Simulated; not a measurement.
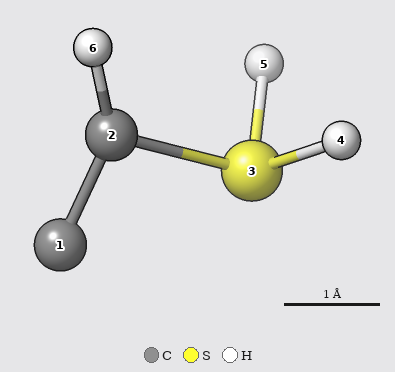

Figure 1. The structure as given in the input (ball-and-stick view, seen at a tilt; atoms are numbered from 1 in the order of the input). Bond lengths as drawn: C–C 1.31 Å, C–H 1.08 Å, C–S 1.77 Å and H–S 1.36 Å.

Single-point calculation of C₂H₃S (charge +1)

The run: single-point calculation of C₂H₃S, charge +1. Method and program: RHF-CCSD(T), frozen core/def2-TZVPP.

The geometry comes from this level: PBE0-D4/def2-TZVP.

Output:
```
Functional definition: HF
  name "HF"
  cite "Fock, Z. Phys. 61, 126 (1930) doi:10.1007/BF01340294"
  parent pbe
  exchange = exact_x
  correlation = 0
853 factors; integrals over basis functions are off by at most 1.0e-3 eV
mean field evaluation 1: about -12911.4423 eV, gradient 3.3e1 eV
mean field evaluation 2: about -12911.4497 eV, gradient 3.3e1 eV
mean field evaluation 4: about -12914.7357 eV, gradient 3.4e0 eV
mean field evaluation 8: about -12914.7969 eV, gradient 9.7e-2 eV
mean field evaluation 16: about -12914.7857 eV, gradient 1.1e0 eV
mean field -12914.79698936 eV, -474.6100353953 hartree, gradient 9.1e-6 eV, S^2 0.000000; 0 other end points of the search recorded, 0 dependent functions left out; unrestricted orbitals would lower it
7 core orbitals not correlated: weight in the atoms' cores, before any rotation towards them, 1.000 or more for the frozen orbitals, at most 0.000 for the correlated occupied ones
reference -12914.79698936 eV, -474.6100353953 hartree; 8, 8 occupied and 131, 131 virtual orbitals, 853 factors
second order -12.23417063 eV of doubles, -0.00000000 eV of singles
cycle   1  -12.82974713 eV  change   -6.0e-1 eV  update   8.8e-2
cycle   2  -13.24672350 eV  change   -4.2e-1 eV  update   3.1e-2
cycle   3  -13.33419317 eV  change   -8.7e-2 eV  update   1.5e-2
cycle   4  -13.32963358 eV  change    4.6e-3 eV  update   4.6e-3
cycle   5  -13.33066901 eV  change   -1.0e-3 eV  update   1.9e-3
cycle   6  -13.33113742 eV  change   -4.7e-4 eV  update   6.9e-4
cycle   7  -13.33108741 eV  change    5.0e-5 eV  update   2.3e-4
cycle   8  -13.33117491 eV  change   -8.8e-5 eV  update   8.8e-5
cycle   9  -13.33117285 eV  change    2.1e-6 eV  update   3.1e-5
cycle  10  -13.33115580 eV  change    1.7e-5 eV  update   1.4e-5
```

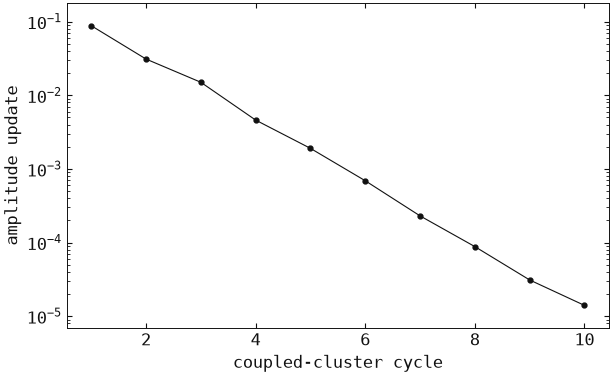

Figure 2. Convergence of the coupled-cluster equations: amplitude update against the coupled-cluster cycle. The residual falls at every step.

```
perturbative correction -0.65846987 eV, -0.0241983213 hartree
Total energy: -12928.78661504 eV, -475.1241446563 hartree
```

This output came from the following input.

Input file:
```yaml
crystal:
  periodic: [false, false, false]
  atoms:
    - {symbol: C, position_ang: [0.713951, -1.126483, -1.114780]}
    - {symbol: C, position_ang: [-0.259203, -0.344092, -0.715214]}
    - {symbol: S, position_ang: [0.639711, 0.152152, 0.728451]}
    - {symbol: H, position_ang: [-0.302969, -0.038791, 1.685934]}
    - {symbol: H, position_ang: [0.509638, 1.500826, 0.650731]}
    - {symbol: H, position_ang: [-1.251922, -0.005913, -0.991564]}
basis:
  gaussian: {orbitals: def2-TZVPP}
total_charge: 1
correlation: {method: ccsd_t}
```

Command:
```bash
dft run in.yaml --threads 2 --pin off --events-out ev --progress --plain --max-ram 4352MiB
```

Key numbers:

- outcome: converged
- total energy: −12928.7866 eV
- mean-field energy: −12914.7970 eV
- CCSD correlation: −13.3312 eV
- (T) correction: −0.6585 eV
- T1 diagnostic: 0.014
- SCF solution under orbital rotations: stable within restricted orbitals
- hardware: 2 threads of Intel Xeon @ 2.90GHz, 163 GiB of memory available, shared host
- wall time: 11 s (CPU time 21 s)
- peak memory: 0.87 GiB
